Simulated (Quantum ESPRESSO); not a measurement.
# Bands of MgO along high-symmetry lines

Periclase (MgO) (space group Fm3̄m, No. 225); a = 4.217 Å. The plot shows bands calculated in Quantum ESPRESSO with the PBE functional (a plane-wave cutoff of 1034 eV). Dots are the computed points. Zero is the top of the valence band.

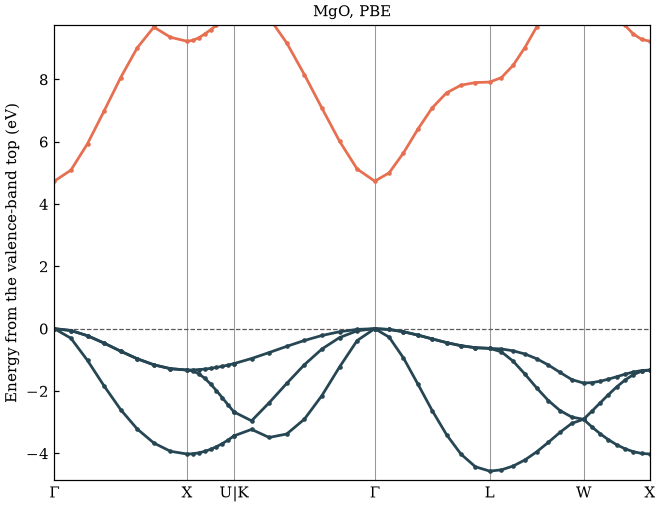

Both band edges lie at Γ on this path. The smallest gap on the path, 4.73 eV, is a vertical one to within 0.01 eV. The top valence bands (3 of them) reach down to −4.6 eV. PBE as a rule gives too small a gap, so the measured one is probably larger.

Measured cost of this study's runs, whether or not they are used above (Quantum ESPRESSO's pw.x, PBE, MgO, 2 atoms, cutoff 76 Ry), all on 4 MPI ranks of Arm Neoverse V1, shared host:

| run | k-mesh | wall time |
| --- | --- | --- |
| SCF | 8×8×8 | 2.2 s |
| bands at fixed density | – | 1.4 s |

Each time is that of one step. Some steps read the files of earlier runs, which need not all be listed here.

[This study's Quantum ESPRESSO runs used version 7.5.]
